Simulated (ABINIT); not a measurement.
# Bands of CsHO along high-symmetry lines

CsHO, orthorhombic, space group Cmc2₁ (No. 36), a = 4.322 Å, b = 11.383 Å and c = 4.504 Å. The bands below were computed with LDA in ABINIT (a plane-wave cutoff of 980 eV). Dots are the computed points. Zero is the top of the valence band.

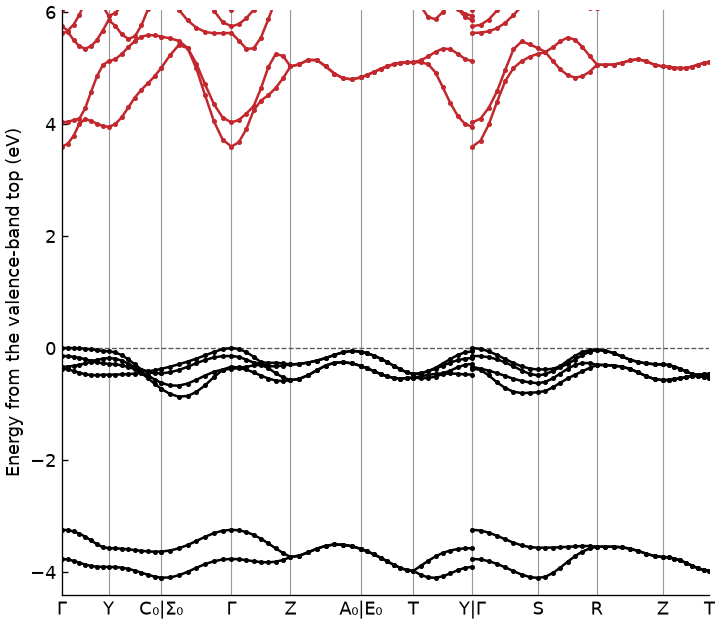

## Exercises

1. Where on the path does the valence band peak?
2. Where is the bottom of the conduction band?
3. Is the gap on this path direct, and how large is it?

## Answers

1. At Γ.
2. At Γ.
3. Direct, 3.60 eV.

LDA as a rule gives too small a gap, so the measured one is probably larger. Spin–orbit coupling isn't included. The run says nothing on whether this crystal structure is the stable one.

Wall times in the study that this comes from, which may hold more runs than are used here (ABINIT, LDA, CsHO, 6 atoms, cutoff 36 Ha), all on 8 MPI ranks of Arm Neoverse V1, shared host:

| run | k-mesh | wall time |
| --- | --- | --- |
| SCF | 6×6×4 | 48 s |
| bands | – | 52 s |

Each time is that of one step. Some steps read the files of earlier runs, which need not all be listed here.
